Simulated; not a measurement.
## Run report: C, single-point calculation

System: C (Pnc2, 8 atoms in the cell).
Method: DFT LDA, scalar-relativistic, plane waves, PAW, PAW set soft_1, no spin polarisation.

The structure derives from an entry of the Crystallography Open Database. Figures and captions count atoms from 1; the log counts them from 0 in places.

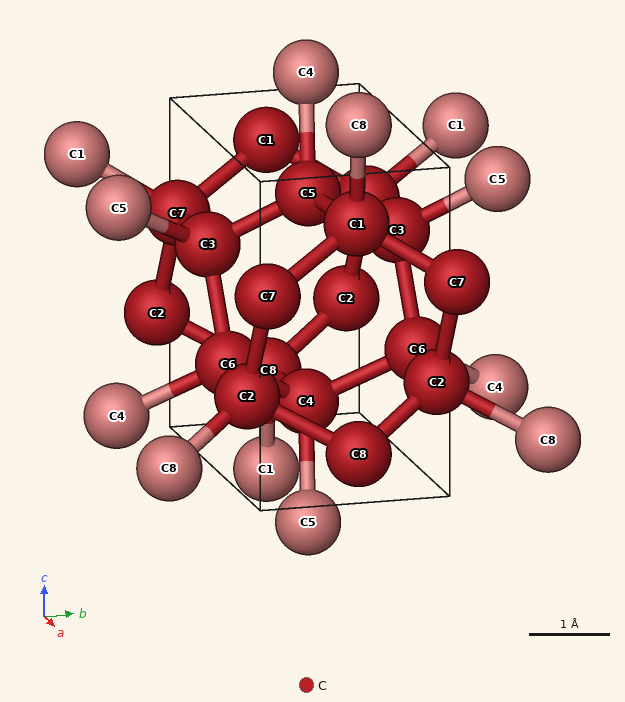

Fig. 1: The input geometry (ball-and-stick view of the cell of the calculation, set on other vectors, seen slightly off an axis; neighbours outside the cell are drawn fainter; atoms are numbered from 1 in the order of the input). An atom can appear more than once, as a periodic image.

## The input
```yaml
crystal:
  lattice:
    - [-2.4831064207, 0.0, 0.0]
    - [0.0, 0.0, -4.1359115893]
    - [0.0, -4.3008664813, 0.0]
  atoms:
    - { symbol: C, position: [0.5386612508, 0.9371743693, 0.1666666667] }
    - { symbol: C, position: [-0.0386612508, 0.9371743693, 0.6666666667] }
    - { symbol: C, position: [0.9903346873, 0.4371743693, 0.3333333333] }
    - { symbol: C, position: [0.5096653127, 0.4371743693, 0.8333333333] }
    - { symbol: C, position: [0.4613387492, 0.5628256307, 0.1666666667] }
    - { symbol: C, position: [0.0386612508, 0.5628256307, 0.6666666667] }
    - { symbol: C, position: [1.0096653127, 0.0628256307, 0.3333333333] }
    - { symbol: C, position: [0.4903346873, 0.0628256307, 0.8333333333] }
basis:
  ecutwfc: 520.0
kpoints:
  mp_grid: { grid: [10, 6, 6] }
hamiltonian:
  xc: lda
  pseudopotentials: { kind: paw, paw: { folder: soft_1 } }
scf:
  occupations: { method: gaussian, width: 0.05 }
output:
  forces: true
  stress: true
  eigenvalues: true
  write_density: true
  write_potential: true
  elf: true
  volumetric_format: npy
```

Machine: 2 threads of Arm Neoverse V1, 24 GiB of memory available, shared host.

Command:
```bash
dft run input.yaml --threads 2 --pin off --max-ram 4096MiB --backend cpu --events-out ev --progress --plain --runs-dir out
```

## Output
```
Warning: [file] the record states the generating functional pbe (its physics header spells it `PBE`), which answers neither for hamiltonian.xc's functional nor for the lda family's — results may be inconsistent (PPs are generated against a specific XC)
Engine: dft, aarch64-unknown-linux-gnu
Pseudopotentials: kind: paw
Pseudopotential: C, paw, valence charge 4, recommended cutoff 420 eV (normal), [file]
Functional definition: SPW92
  exchange = slater_x
  correlation = pw_c
Crystal: 8 atoms, lattice volume = 44.170 Å³
Basis set: ecut = 520 eV, 1169 PW (Γ)
Bands: 24, of which v1, the nominal top of the filled ones, is band 16 counted from 1 (15 counted from 0)
Symmetry: 4 space group operations
Space group: Pnc2 (ITA 30), of the structure as read, at distance tolerance 3.5e-5 Å
k-points: 96 of 360 (time reversal used)
Non-local potential: C, projectors of the file, l = 0: 2, l = 1: 2, l = 2: 1
PAW form: soft (Blöchl's): semilocal exchange-correlation on the pseudo side does not see the compensation charge
PAW frozen core: C, regenerated for the run's functional, and the local potential with it (the file was generated under x = pbe(κ = 0.804, μ = 0.2195149727645171), c = pbe(β = 0.06672455060314922))
PAW one-centre angular grid: C, 110 points (default); XC on 64 Gauss nodes
Initial density: superposition of atomic densities (chi_scale 0.1, normalization cell)
Initial wavefunctions: pseudopotential atomic-orbital guess
Functional: x = slater, c = lda
SCF iter   1: F=—  HF=-1945.958640 eV  |F-HF|=—  |Δ(HF+E_count)|=         —  Δρ=1.46e-1  dr2=6.70e0  ethr=3.10e-3  ⟨swp⟩=5.9  Hψ=10958  notcnv=0  defer=2
preconditioner: auto → none  [insulator: Δε(μ)=4.259 eV  Ē_g=17.163 eV  σ=0.050 eV  W_gap=1.00  n_scr=10 (ndim 8)  ℏωp=31.6 eV  f_vac=0.000  D(μ)=0.00/eV (n_scr^D=0)  ε∞_Penn≈4.4]
SCF iter   2: F=—  HF=-1943.361843 eV  |F-HF|=—  |Δ(HF+E_count)|=    2.60e0  Δρ=5.51e-2  dr2=8.31e-1  ethr=3.10e-3  ⟨swp⟩=3.0  Hψ=5503  notcnv=0  defer=295
SCF iter   3: F=—  HF=-1943.057109 eV  |F-HF|=—  |Δ(HF+E_count)|=   3.05e-1  Δρ=6.17e-3  dr2=7.25e-3  ethr=2.60e-3  ⟨swp⟩=2.2  Hψ=3897  notcnv=0  defer=295
SCF iter   4: F=—  HF=-1943.059616 eV  |F-HF|=—  |Δ(HF+E_count)|=   2.51e-3  Δρ=3.69e-3  dr2=1.02e-2  ethr=2.27e-5  ⟨swp⟩=2.0  Hψ=4013  notcnv=0  defer=295
SCF iter   5: F=—  HF=-1943.056730 eV  |F-HF|=—  |Δ(HF+E_count)|=   2.89e-3  Δρ=1.33e-4  dr2=3.95e-6  ethr=2.27e-5  ⟨swp⟩=2.0  Hψ=3563  notcnv=0  defer=295
SCF iter   6: F=—  HF=-1943.056744 eV  |F-HF|=—  |Δ(HF+E_count)|=   1.43e-5  Δρ=3.08e-5  dr2=3.59e-7  ethr=1.23e-8  ⟨swp⟩=2.3  Hψ=3876  notcnv=0  defer=295
SCF iter   7: F=-1943.056744 eV  HF=-1943.056744 eV  |F-HF|=4.38e-8  |Δ(HF+E_count)|=   4.19e-8  Δρ=9.80e-6  dr2=5.40e-8  ethr=3.13e-10  ⟨swp⟩=16.1  Hψ=17238  notcnv=0
SCF 1 converged in 7 iterations: F = -1943.056744 eV  dr2 = 5.40e-8
  greatest PAW one-centre occupation: 0.645 electrons in one spin orbital (limit 2), on the C atom at site 5 (counted from 0), in its partial waves of l = 0
```

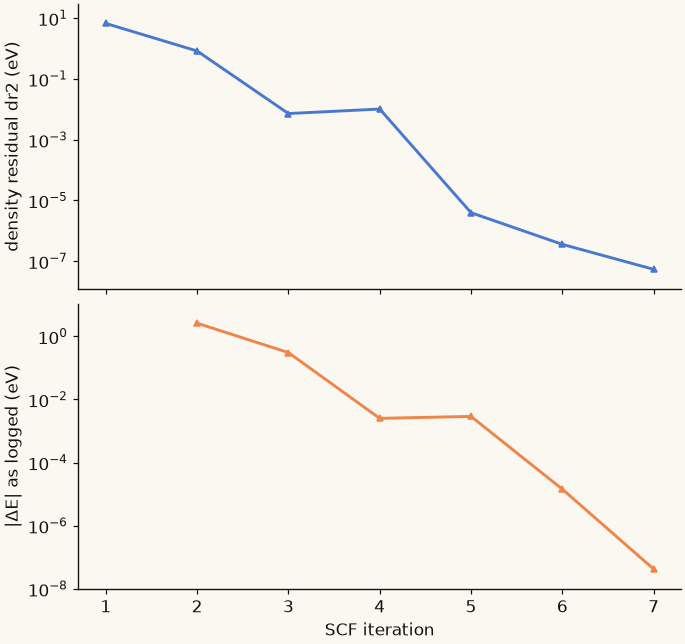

Fig. 2: Convergence of the self-consistent field: density residual dr2 and size of the energy change against the SCF iteration. The residual falls almost steadily, with no more than small rises.

```
SCF converged after 7 iterations
Free energy (F): -1943.056744 eV
Harris-Foulkes:  -1943.056744 eV  (|F-HF|=4.38e-8)
Internal energy: -1943.056744 eV  (E = F + TS)
E sigma→0 (E₀):  -1943.056744 eV
Fermi energy:    15.388762 eV
--- Per-component energies (eV) ---
  E_band       = 144.575058
  E_kinetic    = 725.409564
  E_local      = -443.053106  (includes V_loc(G=0)·N_el)
  E_nonlocal   = 192.951374
  E_hartree    = 104.781135
  E_xc         = -380.579352
  E_vxc        = -471.361429  (∫ρ·V_xc dr)
  E_paw        = -740.541692  (= ΣΔE_a)
  E_vpaw       = -68.933678  (= ΣTr[D̂ρ^β])
  E_aug_tail   = 0.000003  (compensation charges beyond the density's cutoff)
  E_ewald      = -1402.527331
  E_core_change = 0.502660  (= ΣΔE_core)
  E_smearing   = -0.000000  (= −TS)
  E_closure    = -0.000000  (closes the sum)
  Σ components = -1943.056744   (vs F -1943.056744, Δ=0.00e0)
--- Forces (eV/Å), atoms counted from 1 ---
  atom   1  C      3.98150919     0.27027717     0.18655128
  atom   2  C     -3.98150919     0.27027717     0.18655128
  atom   3  C      0.83167810    -0.27028423     0.17420933
  atom   4  C     -0.83167810    -0.27028423     0.17420933
  atom   5  C     -3.98150919     0.27027717    -0.18655128
  atom   6  C      3.98150919     0.27027717    -0.18655128
  atom   7  C     -0.83167810    -0.27028423    -0.17420933
  atom   8  C      0.83167810    -0.27028423    -0.17420933
  max |Σ_I F_I| component: 2.82e-5 eV/Å
--- Stress (GPa, compression-positive) ---
        2.134652       0.000000       0.000000
        0.000000       2.675216       0.000000
        0.000000       0.000000       0.823986
  P = ⅓ Tr σ = 1.8780 GPa (18.780 kbar)
--- Band table (eV; the first three rows and the last of 96) ---
  k-point 0: bands = ["-8.1462", "-2.7305", "-2.3949", "-1.0316", "-0.1000", "2.5164", "3.7679", "4.4320", "7.3576", "7.7354", "10.1369", "10.8261", "11.1974", "13.5783", "13.6055", "13.9441", "18.4510", "18.5641", "18.8310", "18.9469", "21.6539", "22.0387", "22.2843", "22.6230"]
  k-point 1: bands = ["-7.9705", "-3.9117", "-2.2389", "0.0678", "0.3918", "1.3892", "3.8131", "5.1290", "7.5123", "8.4772", "9.6814", "10.4768", "10.8994", "13.2113", "13.3374", "13.3731", "18.4923", "18.9441", "18.9594", "19.2280", "21.9300", "22.0462", "22.4308", "22.7789"]
  k-point 2: bands = ["-7.4453", "-5.3814", "-1.7722", "0.0663", "0.5613", "2.0081", "3.3291", "7.1117", "7.8202", "7.9554", "9.7055", "9.8266", "11.0042", "11.5099", "12.7792", "12.7798", "18.6277", "18.9667", "19.7281", "19.7359", "22.0072", "22.0434", "22.7359", "23.8255"]
  k-point 95: bands = ["-1.2833", "-1.2833", "-1.1517", "-1.1517", "0.5193", "0.5193", "0.8588", "0.8588", "8.5555", "8.5555", "8.6105", "8.6105", "9.0176", "9.0176", "9.1984", "9.1984", "19.4158", "19.4158", "19.6153", "19.6153", "20.2469", "20.2469", "20.9424", "20.9424"]
```

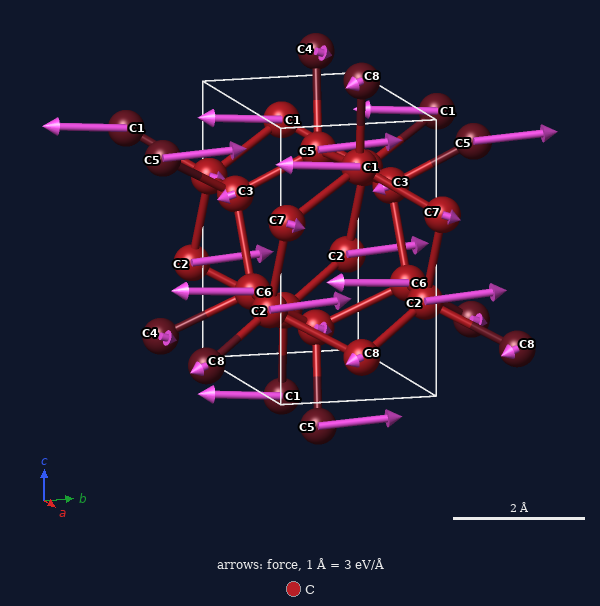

Fig. 3: Forces on the atoms as pink arrows (ball-and-stick view of the cell of the calculation, set on other vectors, seen slightly off an axis; neighbours outside the cell are drawn fainter; atoms are numbered from 1 in the order of the input). The largest act on C1, C2, C5, C6 (4.00 eV/Å). The geometry is not a stationary point of this energy.

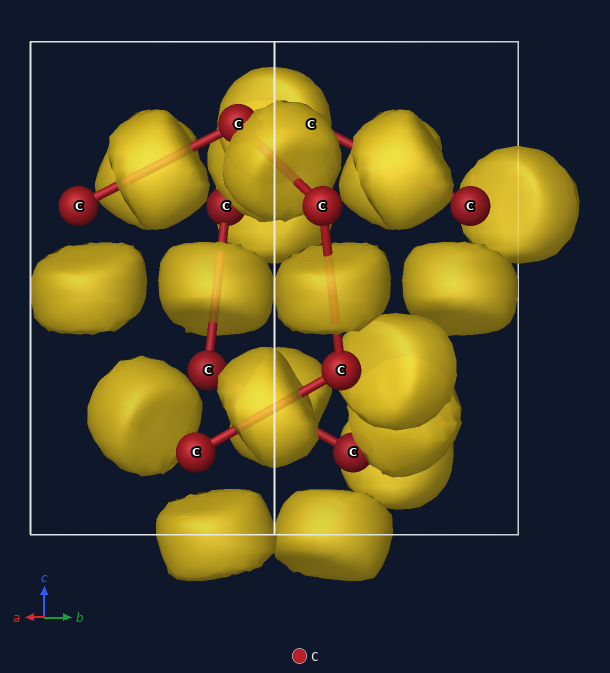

Fig. 4: Isosurface of the ELF at 0.7 (yellow), seen along [110]. Only the valence region is drawn (cores and ρ < 0.01 e/Å³ removed). Sticks mark near contacts. The outline is the cell set on symmetry axes. Along the contacts the grid gives the following. C–C (1.47 Å): the ELF peaks at about 0.95 between the atoms (a covalent bond). C–C (1.53 Å): the ELF peaks at about 0.95 between the atoms, which marks localised, shared-pair bonding. In a PAW calculation such maps are meaningful between the atoms, not at the nuclei.

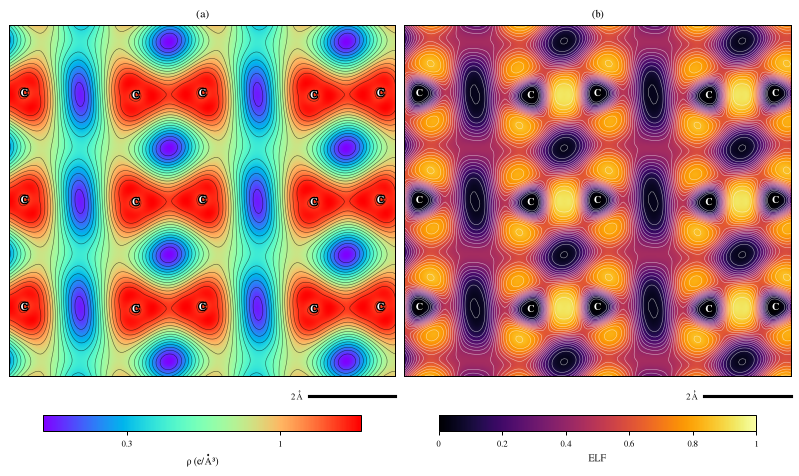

Fig. 5: (a) valence pseudo-density; (b) ELF on the (001) plane of the conventional cell. Atoms in the plane: C. C–C (1.55 Å): ρ at the midpoint is about 1.6 e/Å³; the ELF peaks at about 0.95 between the atoms, as expected for localised, shared-pair bonding. Away from the nuclei the density in this plane falls to 0.16 e/Å³ at its lowest.

## Results in brief

```tsv
quantity	value
outcome	converged
space group (tolerance 0.01 Å)	Pnc2 (30)
electrons treated	32
free energy	−1943.0567 eV
Fermi energy	15.389 eV
gap on the k-point mesh	2.89 eV
pressure	1.88 GPa
largest force (length of the vector)	3.995 eV/Å
wall time	10 s (CPU time 20 s)
peak memory	0.4 GiB
```

Warnings of the run: the PAW datasets were made with another functional.
